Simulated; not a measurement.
# Which axis? Three views of MoPO₅

MoPO₅ (space group P4/n, No. 85); a = 6.217 Å and c = 4.239 Å. This is the relaxed structure, by PBEsol.

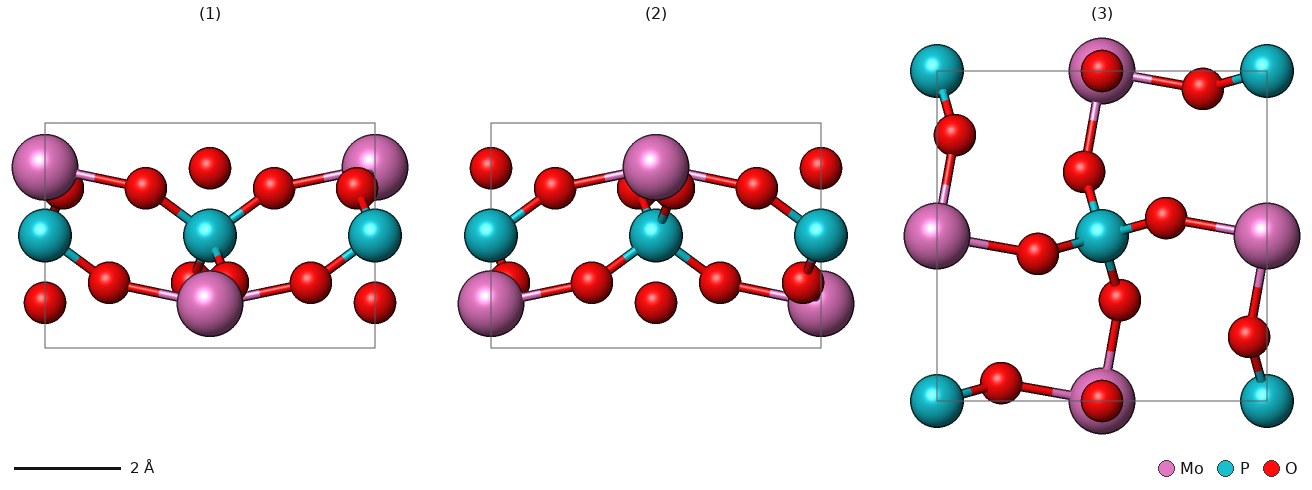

## Read from the plot

1. Which panel looks down c?

## Answers

1. Panel (3). Down c the outline of a tetragonal cell is a square, 6.22 Å on a side. The other two show rectangles of 6.22 by 4.24 Å.

Measured cost: 1.7 min on 8 threads of Arm Neoverse V2, shared host (cell relaxation, PBEsol, spin-polarised, MoPO5, 14 atoms, k-mesh 4×4×6, cutoff 420 eV).
